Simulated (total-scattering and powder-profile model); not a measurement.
# Cs₃Sb₂I₉ on a powder diffractometer, simulated

Cs₃Sb₂I₉ in the hexagonal space group P6₃/mmc, with a = 8.479 Å and c = 21.344 Å (computed by DFT). The scan is simulated, not measured: kinematic lines for Cu Kα₁ and Kα₂ radiation, an instrument's peak width, crystallites of 200 nm and a microstrain of 0.1 %, a background and counting noise; each point is the mean of four steps.

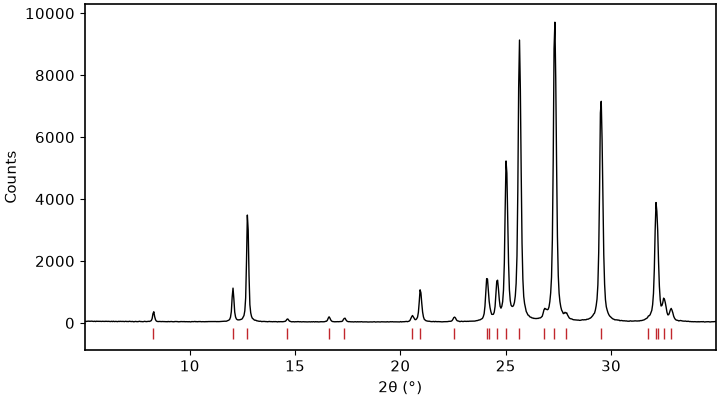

The ticks mark the lines that reach 0.4 % of the strongest; all 12 that reach 3 % of the strongest form maxima of their own. The highest peak, at 27.32°, is (203) with d = 3.263 Å. Kα₂ sets a second peak of half the height beside each line, 0.08° higher for (211) at 32.5°, where a line is 0.14° wide, so that the two merge.
